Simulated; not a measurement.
**Band gap of MgI2 (layers cut from the bulk crystal) from density functionals to GW**

Aim: the gap of MgI2 (layers cut from the bulk crystal) at several levels of theory on one structure, with the time that each takes.

Program: an electronic-structure code. Level of theory: density functionals, hybrids and G0W0, plane waves, PAW. Results are calculated unless marked as measured.

### Step 1. Starting point

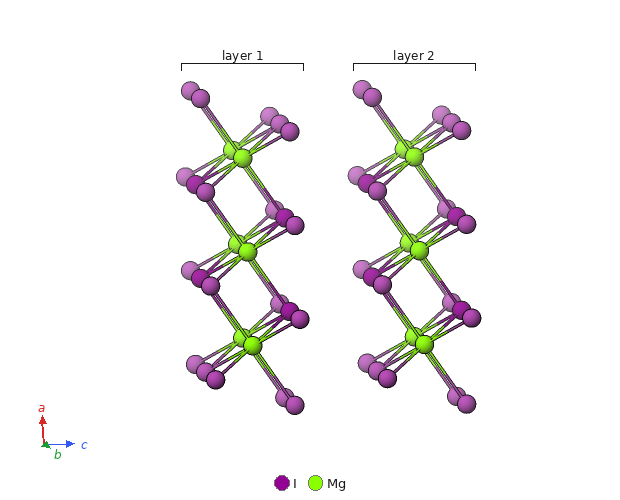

The starting structure, seen from the side, with the c axis across the page (iodine purple, magnesium green). 2×1×1 cells are drawn. Some periodic images of atoms are drawn too.

The cell holds 6 atoms: 4 I and 2 Mg. Its edges and angles: a = 4.130 Å, b = 4.130 Å, c = 43.600 Å, α = 90.0°, β = 90.0°, γ = 120.0°. It derives from MgI2. Regions: layer 1, 3 atoms (2 I and 1 Mg); layer 2, 3 atoms (2 I and 1 Mg). Vacuum lies along c.

As a file:

```cif
data_structure
_symmetry_space_group_name_H-M 'P 1'
_symmetry_Int_Tables_number 1
_cell_length_a 4.1297
_cell_length_b 4.1297
_cell_length_c 43.6000
_cell_angle_alpha 90.000
_cell_angle_beta 90.000
_cell_angle_gamma 120.000
_cell_volume 643.94
loop_
_atom_site_label
_atom_site_type_symbol
_atom_site_fract_x
_atom_site_fract_y
_atom_site_fract_z
_atom_site_occupancy
I1 I 0.66667 0.33333 0.38297 1
Mg2 Mg 0.00000 0.00000 0.42153 1
I3 I 0.33333 0.66667 0.45999 1
I4 I 0.66667 0.33333 0.54001 1
Mg5 Mg 0.00000 0.00000 0.57847 1
I6 I 0.33333 0.66667 0.61703 1
```

The structure was relaxed with PBE-D3(BJ). At the settings of the band run the largest force is still 0.10 eV/Å. The runs that relaxed it are not among those shown. Spin-orbit coupling is left out unless a step names it. The Coulomb interaction is cut off across the vacuum.

The logs state that the PAW files were generated under PBE.

### Step 2. PBE on the 6×6×1 mesh

Levels along a band path and on the mesh show where this functional puts the band edges.

This step: DFT, PBE, plane waves, PAW; PAW set soft_1.

The input, input.yaml:

```yaml
crystal:
  lattice:
    - [4.1296737087, 0.0, 0.0]
    - [-2.0648368543, 3.576402341, 0.0]
    - [0.0, 0.0, 43.6]
  atoms:
    - { symbol: I, position: [0.6666666667, 0.3333333333, 0.3829701957] }
    - { symbol: Mg, position: [0.0, 0.0, 0.421527199] }
    - { symbol: I, position: [0.3333333333, 0.6666666667, 0.4599921761] }
    - { symbol: I, position: [0.6666666667, 0.3333333333, 0.5400078239] }
    - { symbol: Mg, position: [0.0, 0.0, 0.578472801] }
    - { symbol: I, position: [0.3333333333, 0.6666666667, 0.6170298043] }
  periodic: [true, true, false]
kpoints:
  mp_grid: { grid: [6, 6, 1] }
  band_path:
    path:
      - [0, 0, 0]
      - [0.5, 0, 0]
      - [0.3333333333333, 0.3333333333333, 0]
      - [0, 0, 0]
    npoints: 10
hamiltonian:
  xc: pbe
  pseudopotentials: { kind: paw, paw: { folder: soft_1 } }
scf:
  occupations: { method: fermi_dirac, width: 0.02 }
  n_extra_bands: 6
output:
  eigenvalues: true
  forces: true
  stress: true
  write_density: true
  write_potential: true
  elf: true
  volumetric_format: npy
```

Started as:

```
$ dft run input.yaml --threads 3 --pin off --max-ram 92160MiB --backend cuda --events-out ev --progress --plain --runs-dir out --devices 1 --max-vram 13GiB
```

Numbers of over 12 decimals in the logs are rounded to 6 here.

The log of the run:

```text
scf.n_extra_bands = 6 over 44 filled bands (N_el = 88.0): the run solves 50 bands
GPUs: using 1 of 1 available (devices: 1).
Engine: dft, x86_64-unknown-linux-gnu
Pseudopotentials: kind: paw
Pseudopotential: I, paw, valence charge 17, recommended cutoff 420 eV (normal), soft_1/I.paw
Pseudopotential: Mg, paw, valence charge 10, recommended cutoff 420 eV (normal), soft_1/Mg.paw
Functional definition: PBE
  parameter kappa = 0.804
  parameter beta = 0.066725
  exchange = pbe_x(kappa = kappa, mu = beta*pi^2/3)
  correlation = pbe_c(beta = beta)
device memory: the entry about to start is reckoned to put 6.1 GiB on a device that reports 51.3 GiB free (of which the cap on the GPU budget leaves the run 13.0 GiB)
GPU FFT provider: cuFFT
GPU libraries: cuBLAS 13.8.2, cuFFT 12.4.0, cuSOLVER 12.3.4
Crystal: 6 atoms, lattice volume = 643.945 Å³
Basis set: ecut = 420 eV, 12409 PW (Γ), exchange–correlation on 60×60×600 points (8 copies of the dense FFT grid, shifted against one another)
Bands: 50, of which v1, the nominal top of the filled ones, is band 44 counted from 1 (43 counted from 0)
Symmetry: 12 space group operations
Space group: P-3m1 (ITA 164), of the structure as read, at distance tolerance 8.6e-5 Å
k-points: 7 of 36
Non-local potential: I, projectors of the file, l = 0: 2, l = 1: 2, l = 2: 2, l = 3: 1
Non-local potential: Mg, projectors of the file, l = 0: 3, l = 1: 2, l = 2: 1
PAW form: soft (Blöchl's): semilocal exchange-correlation on the pseudo side does not see the compensation charge
PAW one-centre angular grid: I, 590 points (default); XC on 64 Gauss nodes
PAW one-centre angular grid: Mg, 110 points (default); XC on 64 Gauss nodes
Initial density: superposition of atomic densities (neutral atoms: chi_scale 0, normalization atom)
Initial wavefunctions: pseudopotential atomic-orbital guess
GPU buffer pool allocated for 270000 grid points (all kernels)
GPU transforms: local potential and band sums: pruned to the plane-wave sphere, on 27×27×300
Functional: x = pbe(κ = 0.804, μ = 0.219515), c = pbe(β = 0.066725)
iter 1 solved again at ethr=1.24e-3 eV; its pass at ethr=3.10e-3 eV (dr2=1.09e0 eV) is discarded
SCF iter   1: F=—  HF=-33906.239088 eV  |F-HF|=—  |Δ(HF+E_count)|=         —  Δρ=9.33e-3  dr2=1.07e0  ethr=1.24e-3  ⟨swp⟩=2.0  Hψ=2835  notcnv=0
preconditioner: auto → Resta (q_TF=auto, 1.958 Å⁻¹)  ε∞=1.7  [insulator: Δε(μ)=3.927 eV  Ē_g=9.688 eV  σ=0.020 eV  W_gap=1.00  n_scr=92 (ndim 8)  ℏωp=8.3 eV  f_vac=0.679  D(μ)=0.00/eV (n_scr^D=0)  ε∞_Penn≈1.7  vacuum switching on, ρ_ref=6.8e-3 e/Å³]
SCF iter   2: F=—  HF=-33906.002466 eV  |F-HF|=—  |Δ(HF+E_count)|=   2.37e-1  Δρ=4.60e-3  dr2=1.72e-1  ethr=1.22e-3  ⟨swp⟩=4.0  Hψ=551  notcnv=0  defer=1
SCF iter   3: F=—  HF=-33905.988691 eV  |F-HF|=—  |Δ(HF+E_count)|=   1.38e-2  Δρ=1.47e-3  dr2=2.61e-2  ethr=1.95e-4  ⟨swp⟩=4.7  Hψ=651  notcnv=0
SCF iter   4: F=—  HF=-33905.986520 eV  |F-HF|=—  |Δ(HF+E_count)|=   2.17e-3  Δρ=4.56e-4  dr2=1.62e-3  ethr=2.96e-5  ⟨swp⟩=4.6  Hψ=679  notcnv=0
SCF iter   5: F=—  HF=-33905.986602 eV  |F-HF|=—  |Δ(HF+E_count)|=   8.21e-5  Δρ=1.17e-4  dr2=1.29e-4  ethr=1.85e-6  ⟨swp⟩=3.0  Hψ=589  notcnv=0
SCF iter   6: F=—  HF=-33905.986660 eV  |F-HF|=—  |Δ(HF+E_count)|=   5.78e-5  Δρ=5.18e-5  dr2=7.86e-5  ethr=1.47e-7  ⟨swp⟩=3.7  Hψ=765  notcnv=0
SCF iter   7: F=—  HF=-33905.987009 eV  |F-HF|=—  |Δ(HF+E_count)|=   3.49e-4  Δρ=1.44e-5  dr2=1.00e-6  ethr=8.93e-8  ⟨swp⟩=2.3  Hψ=427  notcnv=0
SCF iter   8: F=—  HF=-33905.987010 eV  |F-HF|=—  |Δ(HF+E_count)|=   9.09e-7  Δρ=3.45e-6  dr2=1.39e-7  ethr=1.14e-10  ⟨swp⟩=22.0  Hψ=3881  notcnv=0
SCF iter   9: F=-33905.987010 eV  HF=-33905.987010 eV  |F-HF|=1.96e-9  |Δ(HF+E_count)|=   1.20e-7  Δρ=6.01e-7  dr2=8.92e-9  ethr=1.14e-10  ⟨swp⟩=15.1  Hψ=3532  notcnv=0
SCF 1 converged in 9 iterations: F = -33905.987010 eV  dr2 = 8.92e-9
[...]
device memory: the entry about to start is reckoned to put 4.4 GiB on a device that reports 41.5 GiB free (of which the cap on the GPU budget leaves the run 13.0 GiB)
NSCF: frozen V_eff on 31 k-points
SCF converged after 9 iterations
Free energy (F): -33905.987010 eV
Harris-Foulkes:  -33905.987010 eV  (|F-HF|=1.96e-9)
Internal energy: -33905.987010 eV  (E = F + TS)
E sigma→0 (E₀):  -33905.987010 eV
Fermi energy:    -4.535614 eV
--- Per-component energies (eV) ---
  E_band       = -3232.889105
  E_kinetic    = 778.887274
  E_local      = -323978.517043  (includes V_loc(G=0)·N_el)
  E_nonlocal   = 853.824241
  E_hartree    = 160517.950738
  E_xc         = -485.385456
  E_vxc        = -513.564375  (∫ρ·V_xc dr)
  E_paw        = -19741.112022  (= ΣΔE_a)
  E_vpaw       = -1409.434715  (= ΣTr[D̂ρ^β])
  E_aug_tail   = -0.010281  (compensation charges beyond the density's cutoff)
  E_ewald      = 148148.375539
  E_smearing   = -0.000000  (= −TS)
  E_closure    = -0.000000  (closes the sum)
  Σ components = -33905.987010   (vs F -33905.987010, Δ=0.00e0)
--- Forces (eV/Å), atoms counted from 1 ---
  atom   1  I      0.00000000    -0.00000000    -0.09672562
  atom   2  Mg     0.00000000     0.00000000    -0.02757615
  atom   3  I     -0.00000000     0.00000000    -0.00906965
  atom   4  I      0.00000000    -0.00000000     0.00906965
  atom   5  Mg     0.00000000    -0.00000000     0.02757615
  atom   6  I     -0.00000000     0.00000000     0.09672562
  max |Σ_I F_I| component: 1.39e-17 eV/Å
--- 2D stress c σ (N/m, compression-positive) ---
        1.911063      -0.000000       0.000000
       -0.000000       1.911063       0.000000
        0.000000       0.000000       0.000000
  P = ½ c Tr σ = 1.9111 N/m
--- Band table (eV; the first three rows and the last of 7) ---
  k-point 0: bands = [... 40 lower, -6.3799, -6.3799, -6.3310, -6.3310, -2.3790, -1.8906 (-1.8906°), -1.4175 (-1.4175°), -1.3801 (-1.3801°), ... 2 higher]
  k-point 1: bands = [... 40 lower, -6.8935, -6.6034, -6.4897, -6.4078, -1.6466 (-1.6466°), -1.5078 (-1.5078°), -0.8490 (-0.8490°), -0.7090 (-0.7091°), ... 2 higher]
  k-point 2: bands = [... 40 lower, -7.0556, -6.8275, -6.7610, -6.6460, -2.3515, -2.1665, -1.0376, -0.7254, ... 2 higher]
  k-point 6: bands = [... 40 lower, -7.3535, -7.3535, -6.9957, -6.9957, -2.1847, -1.6992, -0.2660, -0.2660, ... 2 higher]
  ° read free of the cell's end (the report's vacuum.weakly_bound_levels)
```

The job ended after 10 s (1 × NVIDIA H100 80GB HBM3 (shared by 6 runs) with 3 threads of AMD EPYC 7R13 (Zen 3), shared host; peak memory 1.2 GiB).

Numbers from this step:

* filled bands: 44
* gap: 3.597 eV
* valence top at: Γ
* conduction bottom at: M
* least direct gap: 3.952 eV
* cell height: 43.60 Å
* thickness between outer atoms: 10.20 Å
* ionisation potential (top face): 6.331 eV
* electron affinity (top face): 2.734 eV

Over mesh and path the gap is 3.597 eV, from k = Γ to k = (0.500, 0.000, 0.000). The least direct gap found is 3.952 eV, at k = Γ.

### Step 3. PBE+SOC on the 6×6×1 mesh

This run has two-component orbitals with spin-orbit coupling.

This step: DFT, PBE with spin-orbit coupling, plane waves, PAW; PAW set soft_1.

input.yaml: that of step 2 with these lines changed.

```diff
@@ -16,14 +16,13 @@
   band_path:
-    path:
-      - [0, 0, 0]
-      - [0.5, 0, 0]
-      - [0.3333333333333, 0.3333333333333, 0]
-      - [0, 0, 0]
-    npoints: 10
+    path: [[0.0, 0.0, 0.0], [0.5, 0.0, 0.0], [0.3333333333, 0.3333333333, 0.0]]
+    npoints: 1
 hamiltonian:
   xc: pbe
-  pseudopotentials: { kind: paw, paw: { folder: soft_1 } }
+  pseudopotentials: { kind: paw_fr, paw: { folder: soft_1 } }
 scf:
-  occupations: { method: fermi_dirac, width: 0.02 }
-  n_extra_bands: 6
+  occupations: { method: fixed }
+  n_extra_bands: 12
+magnetization:
+  noncollinear: true
+  spin_orbit: true
 output:
@@ -32,5 +31 @@
   stress: true
-  write_density: true
-  write_potential: true
-  elf: true
-  volumetric_format: npy
```

The log of the run:

```text
[...]
GPUs: using 1 of 1 available (devices: 1).
[...]
non-collinear run that drives no moment, with spin-orbit: no starting moment large enough to seed its density (crystal.atoms[].spin), no starting occupations that ask for one, no magnetisation constraint and no magnetic field, so the semilocal B_xc is pinned to zero
[...]
GPU FFT provider: cuFFT
GPU libraries: cuBLAS 13.8.2, cuFFT 12.4.0, cuSOLVER 12.3.4
Crystal: 6 atoms, lattice volume = 643.945 Å³
Basis set: ecut = 420 eV, 12409 PW (Γ), exchange–correlation on 60×60×600 points (8 copies of the dense FFT grid, shifted against one another)
Bands: 100, of which v1, the nominal top of the filled ones, is band 88 counted from 1 (87 counted from 0)
Symmetry: 12 space group operations + 12 with time reversal
[...]
k-points: 7 of 36
[...]
atom   5  Mg     0.00000000    -0.00000000     0.02754916
  atom   6  I     -0.00000000     0.00000000     0.10831346
  max |Σ_I F_I| component: 2.17e-18 eV/Å
--- 2D stress c σ (N/m, compression-positive) ---
        2.004575      -0.000000       0.000000
       -0.000000       2.004575       0.000000
        0.000000       0.000000       0.000000
  P = ½ c Tr σ = 2.0046 N/m
--- Band table (eV; the first three rows and the last of 7) ---
  k-point 0: bands = [... 84 lower, -6.0163, -6.0163, -5.9654, -5.9654, -2.3662, -2.3662, -1.8771 (-1.8771°), -1.8771 (-1.8771°), ... 8 higher]
  k-point 1: bands = [... 84 lower, -6.3271, -6.3271, -6.1605, -6.1605, -1.6364 (-1.6364°), -1.6364 (-1.6364°), -1.4989 (-1.4989°), -1.4989 (-1.4989°), ... 8 higher]
  k-point 2: bands = [... 84 lower, -6.5623, -6.5623, -6.4063, -6.4063, -2.3416, -2.3416, -2.1568, -2.1568, ... 8 higher]
  k-point 6: bands = [... 84 lower, -7.0386, -7.0386, -6.8604, -6.8604, -2.1818, -2.1818, -1.6991, -1.6991, ... 8 higher]
  ° read free of the cell's end (the report's vacuum.weakly_bound_levels)
[key lines of the parts left out:]
SCF converged after 9 iterations
Magnetization: |M| = 0.0000 μB,  M = (+0.0000, +0.0000, +0.0000) μB
Free energy (F): -33918.209772 eV
Fermi energy:    -5.965376 eV
```

Wall time 6.9 s (1 × NVIDIA H100 80GB HBM3 (shared by 6 runs) with 3 threads); peak memory 1.2 GiB; 10 s of CPU time.

Numbers from this step:

| Property | Result |
| --- | --- |
| gap | 3.242 eV |
| valence top at | Γ |
| conduction bottom at | M |
| least direct gap | 3.599 eV |
| cell height | 43.60 Å |
| thickness between outer atoms | 10.20 Å |
| ionisation potential (top face) | 5.965 eV |
| electron affinity (top face) | 2.723 eV |

Over mesh and listed points the gap is 3.242 eV, from k = Γ to k = (0.500, 0.000, 0.000). The least direct gap found is 3.599 eV, at k = Γ. PBE+SOC against PBE: 3.242 − 3.597 = −0.355 eV, with the same mesh, set of files (read in its fully relativistic form for the spin-orbit run) and cutoff, and both edges at the same k points. The spin-orbit run sees mesh and listed points alone, so its gap is an upper bound: the coupling can move an edge off these points, and the change over the zone, its sign included where it is small, is not known.

### Step 4. HSE06 on the 6×6×1 mesh

HSE06 mixes in a quarter of exact exchange at short range.

This step: DFT, HSE06, plane waves, PAW; PAW set soft_1.

input.yaml: that of step 3 with these lines changed.

```diff
@@ -19,13 +19,12 @@
 hamiltonian:
-  xc: pbe
-  pseudopotentials: { kind: paw_fr, paw: { folder: soft_1 } }
+  xc: hse06
+  pseudopotentials: { kind: paw, paw: { folder: soft_1 } }
 scf:
   occupations: { method: fixed }
-  n_extra_bands: 12
-magnetization:
-  noncollinear: true
-  spin_orbit: true
+  n_extra_bands: 6
 output:
   eigenvalues: true
-  forces: true
-  stress: true
+  write_density: true
+  write_potential: true
+  elf: true
+  volumetric_format: npy
```

The log of the run:

```text
[...]
GPUs: using 1 of 1 available (devices: 1).
[...]
davidson cushion auto → on  (no smearing: the cushion is to keep the highest requested band from converging to the state above it; pin scf.eigensolver.cushion to override)
[...]
GPU FFT provider: cuFFT
GPU libraries: cuBLAS 13.8.2, cuFFT 12.4.0, cuSOLVER 12.3.4
Crystal: 6 atoms, lattice volume = 643.945 Å³
Basis set: ecut = 420 eV, 12409 PW (Γ)
[...]
k-point 0: bands = [... 40 lower, -7.0479, -7.0479, -6.9944, -6.9944, -2.0195, -1.5287, -1.1046, -1.0598, ... 2 higher]
  k-point 1: bands = [... 40 lower, -7.6036, -7.2898, -7.1652, -7.0773, -1.2680, -1.1297, -0.5410, -0.4295, ... 2 higher]
  k-point 2: bands = [... 40 lower, -7.7786, -7.5324, -7.4577, -7.3345, -2.0370, -1.8504, -0.7559, -0.3962, ... 2 higher]
  k-point 6: bands = [... 40 lower, -8.0970, -8.0970, -7.7155, -7.7155, -1.8713, -1.3371, 0.0727, 0.0727, ... 2 higher]
  the weakly bound empty levels are not read free of the cell's end (exact_exchange)
[key lines of the parts left out:]
Free energy (F): -33925.801610 eV
Fermi energy:    -6.994443 eV
```

Wall time 39 s (1 × NVIDIA H100 80GB HBM3 (shared by 6 runs) with 3 threads); peak memory 1.9 GiB; 57 s of CPU time.

Numbers from this step:

```yaml
gap: 4.554 eV
valence_top_at: Γ
conduction_bottom_at: M
least_direct_gap: 4.975 eV
ionisation_potential_top_face: 6.994 eV
electron_affinity_top_face: 2.440 eV
exact_exchange_fraction: 0.25
```

Over mesh and listed points the gap is 4.554 eV, from k = Γ to k = (0.500, 0.000, 0.000). The least direct gap found is 4.975 eV, at k = Γ. HSE06 against PBE: 4.554 − 3.597 = +0.957 eV, with the same mesh, files and cutoff, and both edges at the same k points. The program's warnings for this run: xc potential rough in thin density.

[end of part 1 of 2]

[Paths, hosts, dates, memory and timing lines, banners, echoed tables and standing remarks are left out of the program output.]

[Logs are printed without paths, hosts, clocks, repeated set-up lines and the standing remarks that a program may print on its own settings, such as how far it seeks lower states.]

[Runs of the session that timed out or met a known fault of the program may be left out.]

[Cells called generated may have been cut or substituted from an entry of the Crystallography Open Database or the Materials Project.]

[Hosts, paths, dates, database ids (printed as entryN), source tags and the programs' standing remarks are cut or masked in the printed files.]
